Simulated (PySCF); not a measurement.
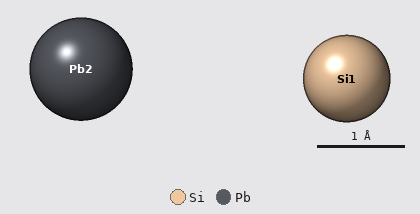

Figure 1. The structure as given in the input (ball-and-stick view, seen at a tilt; atoms are numbered from 1 in the order of the input).

Single-point calculation of PbSi

PbSi, multiplicity 3, computed with UKS-lc_wpbe/lanl2dz (PySCF 2.14.0).

Log
```
PySCF version 2.14.0

[INPUT] verbose = 4
[INPUT] num. atoms = 2
[INPUT] num. electrons = 8
[INPUT] charge = 0
[INPUT] spin (= nelec alpha-beta = 2S) = 2
[INPUT] symmetry True subgroup None
[INPUT] Mole.unit = angstrom
[INPUT] Symbol           X                Y                Z      unit          X                Y                Z       unit  Magmom
[INPUT]  1 Si     0.000000000000   0.000000000000   0.000000000000 AA    0.000000000000   0.000000000000   0.000000000000 Bohr   0.0
[INPUT]  2 Pb     0.000000000000   0.000000000000   3.137000000000 AA    0.000000000000   0.000000000000   5.928070852761 Bohr   0.0

nuclear repulsion = 2.69902307131654
point group symmetry = Coov
symmetry origin: [0.         0.         5.06356052]
symmetry axis x: [1. 0. 0.]
symmetry axis y: [0. 1. 0.]
symmetry axis z: [0. 0. 1.]
num. orbitals of irrep A1 = 8
num. orbitals of irrep E1x = 4
num. orbitals of irrep E1y = 4
number of shells = 8
number of NR pGTOs = 24
number of NR cGTOs = 16
basis = lanl2dz
ecp = {'Si': 'lanl2dz', 'Pb': 'lanl2dz'}

******** <class 'pyscf.dft.uks_symm.SymAdaptedUKS'> ********
method = SymAdaptedUKS
initial guess = minao
damping factor = 0
level_shift factor = 0
DIIS = <class 'pyscf.scf.diis.CDIIS'>
diis_start_cycle = 1
diis_space = 8
diis_damp = 0
SCF conv_tol = 1e-09
SCF conv_tol_grad = None
SCF max_cycles = 50
direct_scf = True
direct_scf_tol = 1e-13
number electrons alpha = 5  beta = 3
XC library pyscf.dft.libxc version 7.0.0
    S. Lehtola, C. Steigemann, M. J.T. Oliveira, and M. A.L. Marques.,  SoftwareX 7, 1–5 (2018)
XC functionals = lc_wpbe
    O. A. Vydrov and G. E. Scuseria.,  J. Chem. Phys. 125, 234109 (2006)
radial grids:
    Treutler-Ahlrichs [JCP 102, 346 (1995); DOI:10.1063/1.469408] (M4) radial grids

becke partition: Becke, JCP 88, 2547 (1988); DOI:10.1063/1.454033
pruning grids: <function nwchem_prune>
grids dens level: 3
symmetrized grids: True
atomic radii adjust function: <function treutler_atomic_radii_adjust>
small_rho_cutoff = 0
Freeze 0 electrons in irreps []
    8 free electrons in irreps A1 E1x E1y
Set gradient conv threshold to 3.16228e-05
tot grids = 42408
init E= -3.28197769181971
alpha HOMO (E1x) = -0.00189690622982414  LUMO (E1x) = 0.0504451897421822
beta  HOMO (A1) = -0.0181090550669589  LUMO (E1x) = -0.0018969062298137

WARN: HOMO -0.00189690622982414 >= LUMO -0.0018969062298137

WARN: alpha-E1x HOMO -0.00189690622982414 > system LUMO -0.0018969062298137

WARN: alpha-E1y HOMO -0.00189690622982414 > system LUMO -0.0018969062298137

cycle= 1 E= -7.1652950553553  delta_E= -3.88  |g|= 0.243  |ddm|= 2.39
alpha HOMO (E1x) = -0.273273633299528  LUMO (E1x) = -0.0842022458403022
beta  HOMO (A1) = -0.295727019998158  LUMO (E1x) = -0.124784161174264
  HOMO = -0.2732736333  LUMO = -0.124784161174  gap/eV = 4.04060
cycle= 2 E= -7.17253757567844  delta_E= -0.00724  |g|= 0.208  |ddm|= 0.675
alpha HOMO (E1x) = -0.250247299633037  LUMO (E1x) = -0.0642167595991798
beta  HOMO (A1) = -0.254400383689681  LUMO (E1x) = -0.0390455810221079
  HOMO = -0.250247299633  LUMO = -0.0642167595992  gap/eV = 5.06215
cycle= 3 E= -7.23228167359829  delta_E= -0.0597  |g|= 0.0268  |ddm|= 0.362
alpha HOMO (E1x) = -0.258494000770374  LUMO (E1x) = -0.0604272923578166
beta  HOMO (A1) = -0.261646407050102  LUMO (E1x) = -0.0357852503561767
  HOMO = -0.25849400077  LUMO = -0.0604272923578  gap/eV = 5.38967
cycle= 4 E= -7.23381580208686  delta_E= -0.00153  |g|= 0.0067  |ddm|= 0.0673
alpha HOMO (E1x) = -0.259161012808959  LUMO (E1x) = -0.0601000090333881
beta  HOMO (A1) = -0.261591884322861  LUMO (E1x) = -0.0361277656640901
  HOMO = -0.259161012809  LUMO = -0.0601000090334  gap/eV = 5.41673
cycle= 5 E= -7.23400977674183  delta_E= -0.000194  |g|= 0.00455  |ddm|= 0.0233
alpha HOMO (E1x) = -0.258740943143984  LUMO (E1x) = -0.060027335648468
beta  HOMO (A1) = -0.260298665070317  LUMO (E1x) = -0.0362183382050398
  HOMO = -0.258740943144  LUMO = -0.0600273356485  gap/eV = 5.40727
cycle= 6 E= -7.23422557222764  delta_E= -0.000216  |g|= 0.00375  |ddm|= 0.0293
alpha HOMO (E1x) = -0.260493015598263  LUMO (E1x) = -0.0589698677930183
beta  HOMO (A1) = -0.258549346824784  LUMO (E1x) = -0.0389243490785448
  HOMO = -0.258549346825  LUMO = -0.058969867793  gap/eV = 5.43083
cycle= 7 E= -7.23488028542333  delta_E= -0.000655  |g|= 0.00236  |ddm|= 0.123
alpha HOMO (E1x) = -0.260064442857542  LUMO (E1x) = -0.0592009745230628
beta  HOMO (A1) = -0.25722770887955  LUMO (E1x) = -0.0400491015590861
  HOMO = -0.25722770888  LUMO = -0.0592009745231  gap/eV = 5.38858
cycle= 8 E= -7.23503830640511  delta_E= -0.000158  |g|= 0.00214  |ddm|= 0.0449
alpha HOMO (E1x) = -0.259318998091723  LUMO (E1x) = -0.0595670209223804
beta  HOMO (A1) = -0.255864955164304  LUMO (E1x) = -0.0407997186030875
  HOMO = -0.255864955164  LUMO = -0.0595670209224  gap/eV = 5.34154
cycle= 9 E= -7.23516594189438  delta_E= -0.000128  |g|= 0.0021  |ddm|= 0.0373
alpha HOMO (E1x) = -0.262046115390304  LUMO (E1x) = -0.0570573412630086
beta  HOMO (A1) = -0.257835501688886  LUMO (E1x) = -0.0441123531925812
  HOMO = -0.257835501689  LUMO = -0.057057341263  gap/eV = 5.46345
cycle= 10 E= -7.23542979903031  delta_E= -0.000264  |g|= 0.00135  |ddm|= 0.115
alpha HOMO (E1x) = -0.260665197592838  LUMO (E1x) = -0.0578333855512634
beta  HOMO (A1) = -0.256560493290191  LUMO (E1x) = -0.0446489389071845
  HOMO = -0.25656049329  LUMO = -0.0578333855513  gap/eV = 5.40764
cycle= 11 E= -7.23546376268489  delta_E= -3.4e-05  |g|= 0.000497  |ddm|= 0.0563
alpha HOMO (E1x) = -0.260680316811717  LUMO (E1x) = -0.0577951203144644
beta  HOMO (A1) = -0.255909768338174  LUMO (E1x) = -0.0445283387041263
  HOMO = -0.255909768338  LUMO = -0.0577951203145  gap/eV = 5.39097
cycle= 12 E= -7.23546509157475  delta_E= -1.33e-06  |g|= 0.000235  |ddm|= 0.00792
alpha HOMO (E1x) = -0.260618223518602  LUMO (E1x) = -0.0578159541992153
beta  HOMO (A1) = -0.255709874992497  LUMO (E1x) = -0.0445236703227588
  HOMO = -0.255709874992  LUMO = -0.0578159541992  gap/eV = 5.38497
cycle= 13 E= -7.23546513451799  delta_E= -4.29e-08  |g|= 0.000117  |ddm|= 0.0022
alpha HOMO (E1x) = -0.260446548957179  LUMO (E1x) = -0.0579542072294184
beta  HOMO (A1) = -0.255433923336501  LUMO (E1x) = -0.0444052748730376
  HOMO = -0.255433923337  LUMO = -0.0579542072294  gap/eV = 5.37370
cycle= 14 E= -7.23546521015417  delta_E= -7.56e-08  |g|= 2.35e-05  |ddm|= 0.00286
alpha HOMO (E1x) = -0.260481581814446  LUMO (E1x) = -0.057919802228216
beta  HOMO (A1) = -0.255501068275973  LUMO (E1x) = -0.0444482941951889
  HOMO = -0.255501068276  LUMO = -0.0579198022282  gap/eV = 5.37646
cycle= 15 E= -7.23546522161585  delta_E= -1.15e-08  |g|= 1.18e-05  |ddm|= 0.00144
alpha HOMO (E1x) = -0.260468378033906  LUMO (E1x) = -0.0579320842180289
beta  HOMO (A1) = -0.255478005896354  LUMO (E1x) = -0.0444345740995057
  HOMO = -0.255478005896  LUMO = -0.057932084218  gap/eV = 5.37550
cycle= 16 E= -7.23546522506574  delta_E= -3.45e-09  |g|= 4.42e-07  |ddm|= 0.000442
alpha HOMO (E1x) = -0.260468210321594  LUMO (E1x) = -0.0579322971408557
beta  HOMO (A1) = -0.255477335672453  LUMO (E1x) = -0.0444340547142616
  HOMO = -0.255477335672  LUMO = -0.0579322971409  gap/eV = 5.37547
cycle= 17 E= -7.23546522506645  delta_E= -7.18e-13  |g|= 2.46e-07  |ddm|= 2.11e-05
```

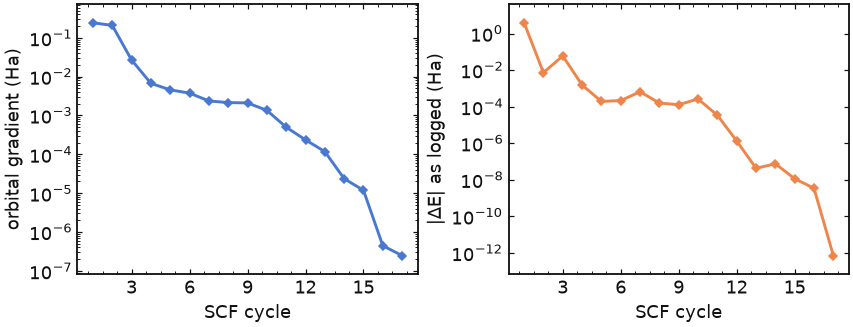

Figure 2. Convergence of the self-consistent field: orbital gradient and size of the energy change against the SCF cycle. The residual falls at every step.

```
alpha HOMO (E1x) = -0.260468329549837  LUMO (E1x) = -0.0579322193271558
beta  HOMO (A1) = -0.25547773864205  LUMO (E1x) = -0.0444340531768676
  HOMO = -0.255477738642  LUMO = -0.0579322193272  gap/eV = 5.37549
Extra cycle  E= -7.2354652250667  delta_E= -2.43e-13  |g|= 2.19e-07  |ddm|= 7.5e-07
converged SCF energy = -7.2354652250667  <S^2> = 2.041191  2S+1 = 3.0273361
Dipole moment(X, Y, Z, Debye):  0.00000,  0.00000,  3.55007
orbital energies (hartree): [array([-0.2719, -0.2605, -0.2605, -0.0579, -0.0579,  0.0254]), array([-0.6064, -0.4742, -0.2555, -0.0444, -0.0444,  0.0322])]
```

This output came from the following input.

The input
```python
from pyscf import gto, dft

mol = gto.M(
    atom='Si 0 0 0; Pb 0 0 3.137',
    basis='lanl2dz',
    ecp={'Si': 'lanl2dz', 'Pb': 'lanl2dz'},
    charge=0,
    spin=2,
    symmetry=True,
    verbose=4,
)
mf = dft.UKS(mol, xc='lc_wpbe')
mf.kernel()
mf.dip_moment()
print('orbital energies (hartree):', [e[max(0, n-3):n+3].round(4) for e, n in zip(mf.mo_energy, mol.nelec)])
```

Run as:
```bash
python input.py
```

Summary

- outcome: converged
- SCF energy: −7.235465 hartree
- ⟨S²⟩: 2.041
- dipole moment: 3.55 D
- hardware: 1 CPU thread, shared host
- wall time: 2 s
